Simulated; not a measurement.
LaCoO$_{3}$: single-point calculation (part 1 of 2)

System: LaCoO$_{3}$ (20 atoms in the cell).
Method: DFT PBE, scalar-relativistic, plane waves, PAW, spin-polarised.

The structure derives from a Materials Project entry. It belongs to a series of runs on one base structure; here: all 4 sites taken by La. Figures and captions count atoms from 1; the log counts them from 0 in places.

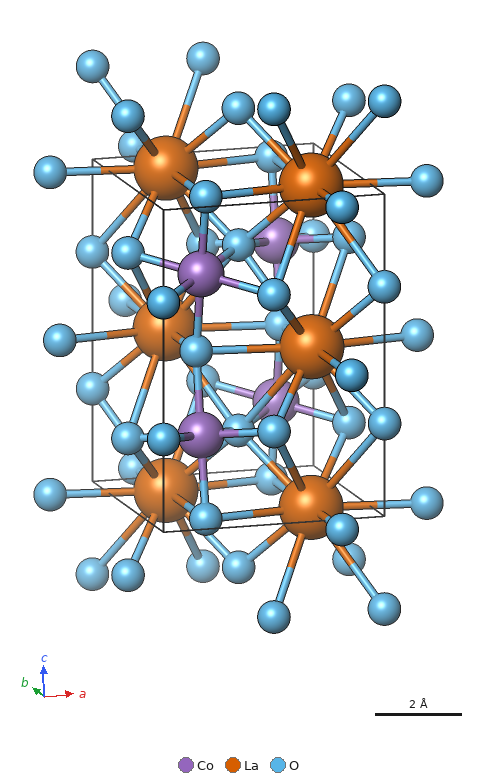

Figure 1. The structure as given in the input (ball-and-stick view of the cell of the calculation, seen slightly off an axis; bonded neighbours outside the cell are drawn too). An atom can appear more than once, as a periodic image.

**Input**
```yaml
crystal:
  lattice:
    - [2.6554472708, 4.6984710908, 0.0274616438]
    - [2.7809902406, -1.5456030638, -4.4712310956]
    - [-5.4515994041, 3.1115667275, -4.4665241337]
  atoms:
    - { symbol: Co, position: [0.25, 0.25, 0.25], spin: 1.16 }
    - { symbol: Co, position: [0.75, 0.75, 0.75], spin: 1.16 }
    - { symbol: Co, position: [0.25, 0.25, 0.75], spin: 1.16 }
    - { symbol: Co, position: [0.75, 0.75, 0.25], spin: 1.16 }
    - { symbol: La, position: [0.7499931144, 0.2451208841, 0.4999988772] }
    - { symbol: La, position: [0.2499931144, 0.7451208841, 0.9999988772] }
    - { symbol: La, position: [0.2500068856, 0.7548791159, 0.5000011228] }
    - { symbol: La, position: [0.7500068856, 0.2548791159, 1.1228e-06] }
    - { symbol: O, position: [0.0003147508, 0.9996792142, 0.2877782874] }
    - { symbol: O, position: [0.5003147508, 0.4996792142, 0.7877782874] }
    - { symbol: O, position: [0.9996852492, 0.0003207858, 0.7122217126] }
    - { symbol: O, position: [0.4996852492, 0.5003207858, 0.2122217126] }
    - { symbol: O, position: [0.2500214904, 0.3178611703, 0.4999993065] }
    - { symbol: O, position: [0.7500214904, 0.8178611703, 0.9999993065] }
    - { symbol: O, position: [0.7499785096, 0.6821388297, 0.5000006935] }
    - { symbol: O, position: [0.2499785096, 0.1821388297, 6.935e-07] }
    - { symbol: O, position: [0.4996840229, 0.999678835, 0.7122369002] }
    - { symbol: O, position: [0.9996840229, 0.499678835, 0.2122369002] }
    - { symbol: O, position: [0.5003159771, 0.000321165, 0.2877630998] }
    - { symbol: O, position: [0.0003159771, 0.500321165, 0.7877630998] }
basis:
  ecutwfc: 420
kpoints:
  mp_grid: { grid: [4, 4, 4] }
hamiltonian:
  xc: pbe
scf:
  occupations: { method: gaussian, width: 0.05 }
  lower_state_search: "off"
output:
  forces: true
  stress: true
  eigenvalues: true
  populations: true
magnetization:
  spin_polarized: true
```

Machine: 8 threads of Arm Neoverse V1, 24 GiB of memory available, shared host.

Command:
```bash
dft run input.yaml --threads 8 --pin off --max-ram 14336MiB --backend cpu --events-out ev --progress --plain --runs-dir out
```

**What the program printed**
```
La: projections on atomic orbitals take those of the free atom [Kr 4d10] 4f0 5s2 5p6 5d1 6s2, of charge +0.00 (hamiltonian.pseudopotentials.projection_atoms); the dataset's partial waves leave at most 1.9e-5 of an orbital's norm unspanned inside its sphere
Engine: dft, aarch64-unknown-linux-gnu
Pseudopotentials: kind: paw
Pseudopotential: Co, paw, valence charge 17, recommended cutoff 420 eV (normal), Co.paw
Pseudopotential: La, paw, valence charge 11, recommended cutoff 420 eV (normal), La.paw
Pseudopotential: O, paw, valence charge 6, recommended cutoff 420 eV (normal), O.paw
Functional definition: PBE
  parameter kappa = 0.804
  parameter beta = 0.06672455060314922
  exchange = pbe_x(kappa = kappa, mu = beta*pi^2/3)
  correlation = pbe_c(beta = beta)
Crystal: 20 atoms, lattice volume = 228.170 Å³
Basis set: ecut = 420 eV, 4445 PW (Γ), exchange–correlation on 80×80×108 points (8 copies of the dense FFT grid, shifted against one another)
Bands: 115, of which v1, the nominal top of the filled ones, is band 92 counted from 1 (91 counted from 0)
Symmetry: 4 space group operations
Space group: P-1 (ITA 2), of the structure as read, at distance tolerance 6.1e-5 Å
Magnetic group: BNS 2.4 (UNI 4), of the structure as read, at distance tolerance 6.1e-5 Å
k-points: 36 of 64
Non-local potential: Co, projectors of the file, l = 0: 3, l = 1: 2, l = 2: 3, l = 3: 1
Non-local potential: La, projectors of the file, l = 0: 3, l = 1: 2, l = 2: 2, l = 3: 3
Non-local potential: O, projectors of the file, l = 0: 2, l = 1: 2, l = 2: 1
PAW form: soft (Blöchl's): semilocal exchange-correlation on the pseudo side does not see the compensation charge
PAW one-centre angular grid: Co, 590 points (default); XC on 64 Gauss nodes
PAW one-centre angular grid: La, 590 points (default); XC on 64 Gauss nodes
PAW one-centre angular grid: O, 110 points (default); XC on 64 Gauss nodes
Initial density: superposition of atomic densities (chi_scale 0.1, normalization cell, long waves kept (reshape's long-wave potential 0.00 eV rms))
Starting moments: Σ|m| = 4.64 μB on 4 of 20 sites
Initial wavefunctions: pseudopotential atomic-orbital guess
Functional: x = pbe(κ = 0.804, μ = 0.2195149727645171), c = pbe(β = 0.06672455060314922)
SCF iter   1: F=—  HF=-52334.615744 eV  |F-HF|=—  |Δ(HF+E_count)|=         —  Δρ=1.25e-1 (↑7.17e-2 ↓1.25e-1)  dr2=6.40e1  dr2_m=2.34e0  M=2.067 μB ∫|m|=2.497 μB  β_m=0.30  ethr=3.10e-3  ⟨swp⟩=3.2  Hψ=30121  notcnv=0
preconditioner: auto → Kerker (q_TF=auto, 2.632 Å⁻¹)  [metal: Δε(μ)=0.012 eV  Ē_g=9.451 eV  σ=0.050 eV  W_gap=0.13  n_scr=66 (ndim 8)  ℏωp=29.5 eV  f_vac=0.000  D(μ)=21.85/eV (n_scr^D=274)]
spin=Collinear: Kerker preconditioning applied to the charge; magnetization (m = ρ↑ − ρ↓) channel mixes plain (no charge-response kernel on spin).
SCF iter   2: F=—  HF=-52330.051543 eV  |F-HF|=—  |Δ(HF+E_count)|=    4.56e0  Δρ=5.66e-2 (↑5.14e-2 ↓5.66e-2)  dr2=1.32e1  dr2_m=8.40e-2  M=3.775 μB ∫|m|=4.006 μB  β_m=1.00  ethr=3.10e-3  ⟨swp⟩=3.0  Hψ=17554  notcnv=0  defer=1240
SCF iter   3: F=—  HF=-52328.665394 eV  |F-HF|=—  |Δ(HF+E_count)|=    1.39e0  Δρ=2.39e-2 (↑2.31e-2 ↓2.39e-2)  dr2=2.08e0  dr2_m=9.52e-3  M=3.890 μB ∫|m|=4.164 μB  β_m=1.00  ethr=3.10e-3  ⟨swp⟩=2.7  Hψ=11938  notcnv=0  defer=1204
SCF iter   4: F=—  HF=-52328.838220 eV  |F-HF|=—  |Δ(HF+E_count)|=   1.73e-1  Δρ=1.29e-2 (↑1.29e-2 ↓9.57e-3)  dr2=6.99e-1  dr2_m=1.94e-2  M=4.120 μB ∫|m|=4.386 μB  β_m=1.00  ethr=1.13e-3  ⟨swp⟩=3.0  Hψ=16405  notcnv=0  defer=1175
SCF iter   5: F=—  HF=-52328.769330 eV  |F-HF|=—  |Δ(HF+E_count)|=   6.89e-2  Δρ=8.73e-3 (↑4.49e-3 ↓8.73e-3)  dr2=2.25e-1  dr2_m=3.91e-2  M=4.333 μB ∫|m|=4.608 μB  β_m=1.00  ethr=3.80e-4  ⟨swp⟩=2.2  Hψ=12561  notcnv=0  defer=1167
SCF iter   6: F=—  HF=-52328.761855 eV  |F-HF|=—  |Δ(HF+E_count)|=   7.47e-3  Δρ=6.53e-3 (↑2.86e-3 ↓6.53e-3)  dr2=1.39e-1  dr2_m=1.27e-2  M=4.366 μB ∫|m|=4.666 μB  β_m=0.30  ethr=1.22e-4  ⟨swp⟩=2.0  Hψ=10773  notcnv=0  defer=1163
SCF iter   7: F=—  HF=-52328.785725 eV  |F-HF|=—  |Δ(HF+E_count)|=   2.39e-2  Δρ=5.43e-3 (↑2.48e-3 ↓5.43e-3)  dr2=8.67e-2  dr2_m=9.45e-3  M=4.374 μB ∫|m|=4.689 μB  β_m=0.30  ethr=7.56e-5  ⟨swp⟩=2.1  Hψ=8108  notcnv=0  defer=1163
SCF iter   8: F=—  HF=-52328.805809 eV  |F-HF|=—  |Δ(HF+E_count)|=   2.01e-2  Δρ=2.96e-3 (↑2.96e-3 ↓2.71e-3)  dr2=4.34e-2  dr2_m=1.51e-3  M=4.369 μB ∫|m|=4.691 μB  β_m=0.30  ethr=4.71e-5  ⟨swp⟩=2.0  Hψ=13056  notcnv=0  defer=1163
Mixer restart at iter 8: flushing history
spin-set hold released at iteration 8 (site moments contracting): the magnetisation degrees of freedom join the quasi-Newton model from the next iteration; the mixer history was flushed
SCF iter   9: F=—  HF=-52328.812867 eV  |F-HF|=—  |Δ(HF+E_count)|=   7.06e-3  Δρ=4.75e-3 (↑1.54e-3 ↓4.75e-3)  dr2=6.78e-2  dr2_m=8.75e-3  M=4.378 μB ∫|m|=4.710 μB  β_m=0.31  ethr=2.36e-5  ⟨swp⟩=2.0  Hψ=12556  notcnv=0  defer=1163
SCF iter  10: F=—  HF=-52328.826765 eV  |F-HF|=—  |Δ(HF+E_count)|=   1.39e-2  Δρ=1.22e-2 (↑3.42e-3 ↓1.22e-2)  dr2=4.83e-1  dr2_m=4.52e-2  M=4.385 μB ∫|m|=4.724 μB  β_m=0.13  ethr=2.36e-5  ⟨swp⟩=2.1  Hψ=10117  notcnv=0  defer=1163  recentre
SCF iter  11: F=—  HF=-52328.816799 eV  |F-HF|=—  |Δ(HF+E_count)|=   9.97e-3  Δρ=1.49e-3 (↑1.04e-3 ↓1.49e-3)  dr2=3.40e-3  dr2_m=2.37e-3  M=4.382 μB ∫|m|=4.724 μB  β_m=0.06  ethr=2.36e-5  ⟨swp⟩=2.1  Hψ=9145  notcnv=0  defer=1161
SCF iter  12: F=—  HF=-52328.821227 eV  |F-HF|=—  |Δ(HF+E_count)|=   4.43e-3  Δρ=1.17e-3 (↑8.86e-4 ↓1.17e-3)  dr2=9.39e-4  dr2_m=1.81e-3  M=4.388 μB ∫|m|=4.740 μB  β_m=0.19  ethr=1.85e-6  ⟨swp⟩=1.8  Hψ=9542  notcnv=0  defer=1159
SCF iter  13: F=—  HF=-52328.827155 eV  |F-HF|=—  |Δ(HF+E_count)|=   5.93e-3  Δρ=5.89e-4 (↑3.74e-4 ↓5.89e-4)  dr2=5.04e-4  dr2_m=3.31e-4  M=4.404 μB ∫|m|=4.780 μB  β_m=0.37  ethr=5.10e-7  ⟨swp⟩=2.3  Hψ=14261  notcnv=0  defer=1157
SCF iter  14: F=—  HF=-52328.827820 eV  |F-HF|=—  |Δ(HF+E_count)|=   6.65e-4  Δρ=3.20e-4 (↑2.17e-4 ↓3.20e-4)  dr2=1.76e-4  dr2_m=9.86e-5  M=4.409 μB ∫|m|=4.792 μB  β_m=0.60  ethr=2.74e-7  ⟨swp⟩=2.1  Hψ=11753  notcnv=0  defer=1157
SCF iter  15: F=—  HF=-52328.828036 eV  |F-HF|=—  |Δ(HF+E_count)|=   2.17e-4  Δρ=1.96e-4 (↑9.39e-5 ↓1.96e-4)  dr2=3.00e-5  dr2_m=3.29e-5  M=4.407 μB ∫|m|=4.793 μB  β_m=0.74  ethr=9.56e-8  ⟨swp⟩=2.0  Hψ=13759  notcnv=0  defer=1157
SCF iter  16: F=—  HF=-52328.828154 eV  |F-HF|=—  |Δ(HF+E_count)|=   1.18e-4  Δρ=1.84e-4 (↑4.21e-5 ↓1.84e-4)  dr2=4.42e-5  dr2_m=1.97e-5  M=4.405 μB ∫|m|=4.791 μB  β_m=0.87  ethr=1.63e-8  ⟨swp⟩=2.0  Hψ=13905  notcnv=0  defer=1157
SCF iter  17: F=—  HF=-52328.828186 eV  |F-HF|=—  |Δ(HF+E_count)|=   3.17e-5  Δρ=1.86e-4 (↑1.61e-4 ↓1.86e-4)  dr2=1.58e-4  dr2_m=3.23e-6  M=4.403 μB ∫|m|=4.788 μB  β_m=0.67  ethr=1.63e-8  ⟨swp⟩=2.0  Hψ=13817  notcnv=0  defer=1157  recentre
SCF iter  18: F=—  HF=-52328.828172 eV  |F-HF|=—  |Δ(HF+E_count)|=   1.42e-5  Δρ=8.17e-5 (↑2.33e-5 ↓8.17e-5)  dr2=1.76e-5  dr2_m=2.20e-6  M=4.402 μB ∫|m|=4.788 μB  β_m=0.61  ethr=1.63e-8  ⟨swp⟩=2.0  Hψ=13870  notcnv=0  defer=1157
SCF iter  19: F=—  HF=-52328.828172 eV  |F-HF|=—  |Δ(HF+E_count)|=   1.55e-7  Δρ=3.30e-5 (↑2.40e-5 ↓3.30e-5)  dr2=4.05e-6  dr2_m=3.08e-7  M=4.402 μB ∫|m|=4.787 μB  β_m=0.79  ethr=9.58e-9  ⟨swp⟩=2.0  Hψ=13734  notcnv=0  defer=1157
SCF iter  20: F=—  HF=-52328.828172 eV  |F-HF|=—  |Δ(HF+E_count)|=   6.37e-7  Δρ=3.75e-5 (↑2.26e-5 ↓3.75e-5)  dr2=5.40e-6  dr2_m=3.71e-7  M=4.402 μB ∫|m|=4.787 μB  β_m=0.79  ethr=2.20e-9  ⟨swp⟩=1.5  Hψ=7832  notcnv=0  defer=1157
SCF iter  21: F=—  HF=-52328.828172 eV  |F-HF|=—  |Δ(HF+E_count)|=   2.55e-7  Δρ=1.01e-5 (↑6.24e-6 ↓1.01e-5)  dr2=2.74e-7  dr2_m=2.87e-8  M=4.402 μB ∫|m|=4.787 μB  β_m=0.72  ethr=2.20e-9  ⟨swp⟩=2.0  Hψ=8942  notcnv=0  defer=1157
SCF iter  22: F=-52328.828172 eV  HF=-52328.828172 eV  |F-HF|=1.12e-8  |Δ(HF+E_count)|=   4.05e-8  Δρ=2.24e-6 (↑1.33e-6 ↓2.24e-6)  dr2=2.03e-8  dr2_m=2.20e-9  M=4.402 μB ∫|m|=4.787 μB  ethr=5.43e-11  ⟨swp⟩=12.0  Hψ=44037  notcnv=0
SCF 1 converged in 22 iterations: F = -52328.828172 eV  dr2 = 2.03e-8
  greatest PAW one-centre occupation: 1.001 electrons in one spin orbital (limit 2), on the Co atom at site 3 (counted from 0), in its partial waves of l = 1
```

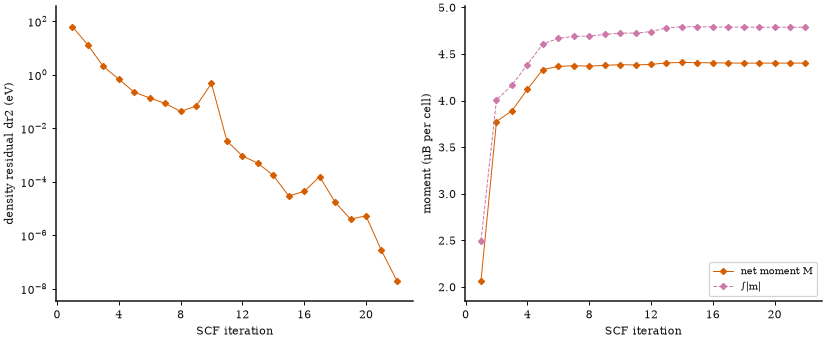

Figure 2. Convergence of the self-consistent field: density residual dr2 and magnetic moment against the SCF iteration. The residual falls unevenly and jumps up by a factor of two or more 2 times on the way down. The net moment goes from 2.1 to 4.4 μB per cell.

```
SCF converged after 22 iterations
Magnetization: 4.4017 μB (94.2009 up, 89.7991 down)
Absolute magnetization: 4.8082 μB (∫|ρ↑−ρ↓|, with the PAW one-centre terms)
Spin contamination: 0.1474 ħ² per cell (⟨S²⟩ above its minimum at these occupations)
Per-site moments (μB) at R_I (Å): [(0.9454005615243424, 0.8027566340812301), (0.9454005615243426, 0.8027566340812302), (0.9454355517084694, 0.8027508566976125), (0.9454355517084696, 0.8027508566976125), (0.004184770962582341, 0.9892647102424966), (0.004184770962582366, 0.989264710242497), (0.004184770962582258, 0.9892647102424972), (0.004184770962582387, 0.9892647102424967), (0.034934754632012975, 0.8027566340812301), (0.03493475463201304, 0.8027566340812302), (0.034934754632012927, 0.8027566340812302), (0.03493475463201297, 0.8027566340812303), (0.010292379837182973, 0.8091892723068497), (0.010292379837183159, 0.8091892723068502), (0.010292379837182921, 0.8091892723068498), (0.010292379837183133, 0.8091892723068499), (0.03495997340599903, 0.8027508566976125), (0.03495997340599899, 0.8027508566976126), (0.034959973405998976, 0.8027508566976125), (0.034959973405998955, 0.8027508566976126)]
Free energy (F): -52328.828172 eV
Harris-Foulkes:  -52328.828172 eV  (|F-HF|=1.12e-8)
Internal energy: -52328.809776 eV  (E = F + TS)
E sigma→0 (E₀):  -52328.818974 eV
Entropy (-TS):   -0.018396 eV (-0.920 meV/atom)
Fermi energy:    13.375935 eV
--- Per-component energies (eV) ---
  E_band       = -1061.817664
  E_kinetic    = 4664.699382
  E_local      = -19905.420987  (includes V_loc(G=0)·N_el)
  E_nonlocal   = 2780.681913
  E_hartree    = 8274.780427
  E_xc         = -2078.890305
  E_vxc        = -2541.431942  (∫ρ·V_xc dr)
  E_paw        = -29610.436368  (= ΣΔE_a)
  E_vpaw       = -2609.931211  (= ΣTr[D̂ρ^β])
  E_aug_tail   = 0.029156  (compensation charges beyond the density's cutoff)
  E_ewald      = -16454.252994
  E_smearing   = -0.018396  (= −TS)
  E_closure    = 0.000000  (closes the sum)
  Σ components = -52328.828172   (vs F -52328.828172, Δ=0.00e0)
```
